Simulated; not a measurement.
# How the lattice of KCl takes up heat

Sylvite (KCl) in the cubic space group Fm3̄m, a = 6.077 Å. The phonons behind the curve were computed with LDA by density-functional perturbation theory on 4 × 4 × 4 wavevectors (a plane-wave cutoff of 420 eV and 8 × 8 × 8 k-points), at the computed lattice constants.

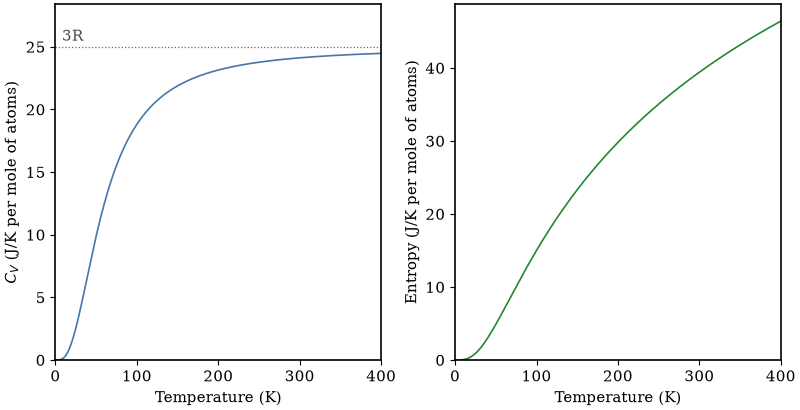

At 300 K the heat capacity is 24.1 J/K per mole of atoms, 97 % of the classical 3R = 24.9. It passes half of the classical value at 60 K. The highest phonon frequency is 222 cm⁻¹, which corresponds to 319 K: far below that temperature the stiffest modes are hardly excited. The vibrational entropy at 300 K is 39.4 J/K per mole of atoms. The calculation is harmonic and at constant volume, so a measured heat capacity at constant pressure lies somewhat higher at high temperature.

Measured cost: 49 s on 4 threads of Arm Neoverse V2, shared host (DFPT phonons, LDA, KCl, 2 atoms, k-mesh 8×8×8, cutoff 420 eV, q-mesh 4×4×4).
